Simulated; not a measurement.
# Charge states of V_O(1) in LiLaO₂

An O vacancy (V_O(1)) in LiLaO₂ (P2₁/c), in a supercell of 64 atoms, by PBEsol. The number in brackets tells inequivalent sites apart, in the order of the run's input. Formation energies are given with chemical potentials of the pure elements. For O this is the O-rich limit, where the defect costs the most; other conditions shift all charge states alike. Each straight piece belongs to one charge state, whose charge is the slope; dots mark the transition levels.

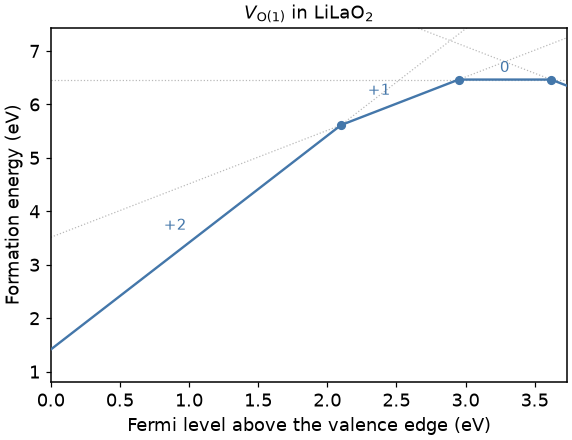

**Which charge state is the lowest with the Fermi level 1.5 eV above the valence edge, and what does the defect cost there?** +2, at 4.41 eV.

**Where is the level ε(+1/0)?** 2.95 eV above the valence edge, which is 0.79 eV below the conduction edge.

**Does it act as a donor or an acceptor when the Fermi level is in the middle of the gap?** As a donor: it is positively charged.

Levels within about 0.2 eV of a band edge can't be told from shallow ones in a cell of 64 atoms. Charge states from +2 to −1 were run. Charged states carry corrections for the periodic images and the potential's zero, of up to 0.18 eV. The gap of 3.74 eV is that of PBEsol, which is as a rule too small; with a hybrid functional levels can move by an eV or more too. Whether LiLaO₂ takes this structure at room conditions isn't tested here.

Values given without a source come from calculations.

Measured cost of this study's runs, whether or not they are used above, all on 4 threads of Arm Neoverse V2, shared host:

| run | level | formula | atoms | charge | k-mesh | cutoff | runs | wall time |
| --- | --- | --- | --- | --- | --- | --- | --- | --- |
| relaxation of atoms | PBEsol, spin-polarised | Li16La16O31 | 63 | -1 | 1×1×1 | 420 eV | 1 | 2.5 min |
| relaxation of atoms | PBEsol | Li16La16O31 | 63 | 0 | 1×1×1 | 420 eV | 1 | 86 s |
| relaxation of atoms | PBEsol, spin-polarised | Li16La16O31 | 63 | +1 | 1×1×1 | 420 eV | 1 | 5.8 min |
| relaxation of atoms | PBEsol | Li16La16O31 | 63 | +2 | 1×1×1 | 420 eV | 1 | 1.7 min |
| relaxation of atoms | PBEsol, spin-polarised | Li16La16O31 | 63 | 0 | 1×1×1 | 420 eV | 1 | 4.4 min |
| relaxation of atoms | PBEsol | LiLaO2 | 64 | 0 | 1×1×1 | 420 eV | 1 | 14 s |
| SCF and bands | PBEsol | LiLaO2 | 16 | 0 | 5×5×5 | 420 eV | 2 | 44 to 47 s each |
| SCF and fields at the nuclei, from a saved state | PBEsol, spin-polarised | Li16La16O31 | 63 | -1 | 2×2×2 | 420 eV | 1 | 2.6 min |
| SCF, from a saved state | PBEsol | Li16La16O31 | 63 | 0 | 2×2×2 | 420 eV | 4 | 61 to 72 s each |
| SCF and fields at the nuclei, from a saved state | PBEsol, spin-polarised | Li16La16O31 | 63 | +1 | 2×2×2 | 420 eV | 1 | 2.5 min |
| SCF, from a saved state | PBEsol | Li16La16O31 | 63 | +2 | 2×2×2 | 420 eV | 1 | 63 s |
| SCF and fields at the nuclei, from a saved state | PBEsol, spin-polarised | Li16La16O31 | 63 | 0 | 2×2×2 | 420 eV | 1 | 3 min |
| SCF | PBEsol | LiLaO2 | 64 | 0 | 2×2×2 | 420 eV | 1 | 44 s |
| place-levels (post-processing) | PBEsol | Li16La16O31 | 63 | 0 | – | – | 1 | 0.48 s |

Each time is that of one step. Some steps read the files of earlier runs, which need not all be listed here.
